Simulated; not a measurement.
# CaHBr monolayer: what Al Kα photoemission sees of the valence band

CaHBr monolayer, with a = 3.727 Å in the plane. Calculated with the PBEsol functional (a plane-wave cutoff of 420 eV and 8 × 8 × 1 k-points). Each shell's density of states is weighted with its atomic cross section and its angular factor (unpolarised light, analyser at 45°) and broadened (Gaussian of 0.45 eV, Lorentzian of 0.2 eV growing by 0.05 eV per eV of depth). Atoms further below the surface count less.

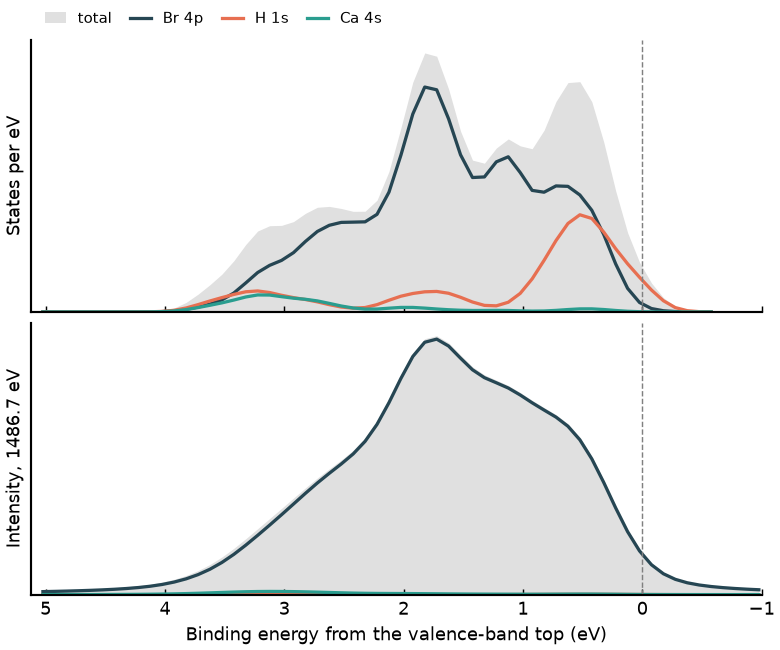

Of the filled states in the plot 71 % are Br 4p, but they give 98 % of the intensity that these states yield at 1486.7 eV, since their cross section per electron is the larger one. In the plot the spectrum has its maximum at 1.7 eV (Br 4p, 99 %). Other strong lines lie outside the plot: Br 4s at 13.3 eV and Ca 3p at 19.4 eV.

Kohn–Sham levels stand in for ionisation energies here, which is an approximation.

Cost of the run (SCF, states at listed k-points, fields at the nuclei and DOS, PBEsol, CaHBr, 6 atoms, k-mesh 8×8×1, cutoff 420 eV): 11 s of wall time on 2 threads of Arm Neoverse V2, shared host.
